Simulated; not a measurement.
# Real and imaginary parts of ε for TiO₂

Rutile (TiO₂), tetragonal, space group P4₂/mnm (No. 136), with a = 4.591 Å and c = 2.939 Å. The response was computed with PBEsol, for independent particles, on a mesh of 6 × 6 × 10 k-points with the bands interpolated in between, with Gaussian lines of 0.17 eV full width.

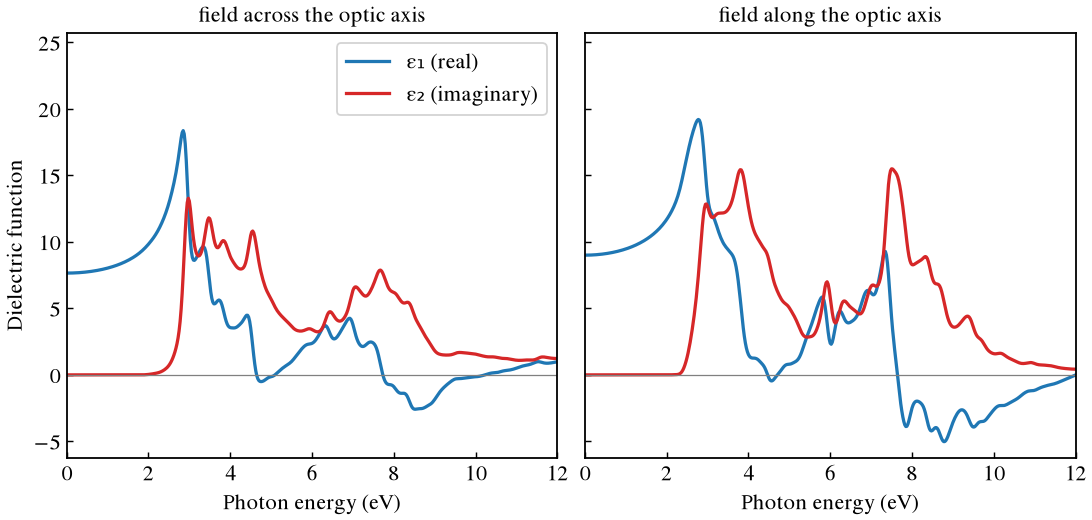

The curve of ε₁ starts from ε∞ = 7.66 with the field across the optic axis, which gives a refractive index of 2.77 for light well below the gap. ε₂ is largest at 3.0 eV, where it reaches 13.3, with further clear peaks at 3.5, 4.5 and 7.7 eV. ε₁ first turns negative at 4.6 eV. With the field along the optic axis, ε₁ starts from 9.00 (an index of 3.00). ε₂ is largest at 7.5 eV (15.5) and almost as large at 3.8 eV, with further clear peaks at 3.0 and 5.9 eV. ε₁ first turns negative at 4.5 eV. The smallest vertical gap is 1.87 eV, yet ε₂ stays very small up to about 2.3 eV: the transitions in between are weak.

Excitons are missing, so measured absorption is stronger near its onset. Local fields are left out too. PBEsol as a rule gives too small a gap, so direct absorption probably starts at a higher energy in the real crystal.

Cost of the run (SCF, optical response and bands, PBEsol, TiO2, 6 atoms, k-mesh 5×5×8, cutoff 420 eV, dense mesh 6×6×10): 22 s of wall time on 4 threads of Intel Xeon Platinum 8259CL at 2.50GHz (Skylake/Cascade Lake), shared host.
